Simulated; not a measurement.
# Migration path: V_F in BaSnF₆

An F vacancy in BaSnF₆ (R3̄), in a supercell of 64 atoms with charge +1. A path for an F atom between two relaxed sites was found by the nudged elastic band method with five images, the highest of which climbs to the saddle (PBEsol). Points are images; the line only guides the eye.

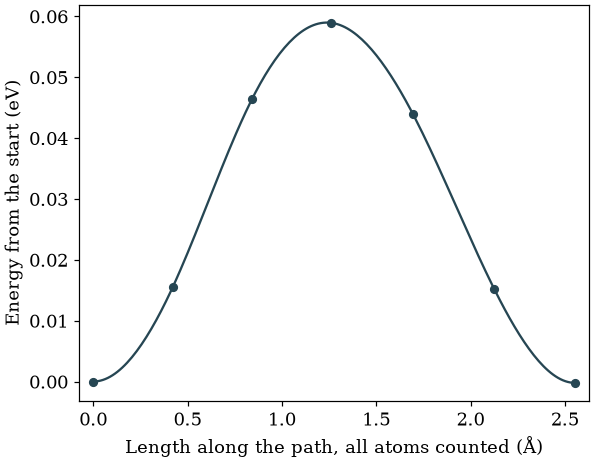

The barrier is 0.06 eV, the same both ways to within 0.01 eV. At the highest image the moving F atom is 1.93 Å from its nearest neighbour, a Sn atom, against 1.94 Å at the start. With an assumed attempt frequency of 10¹³ per second, that means about 1.8 × 10¹² hops per second at 400 K. Charged cells stand in a uniform background. Whether BaSnF₆ takes this structure at room conditions isn't tested here.

Unless a measurement is named, the values are calculated.

The run (nudged elastic band, PBEsol, Ba8Sn8F47, 63 atoms, charge +1, k-mesh 1×1×1, cutoff 420 eV) took 6.3 min on 8 threads of Arm Neoverse V1, shared host.
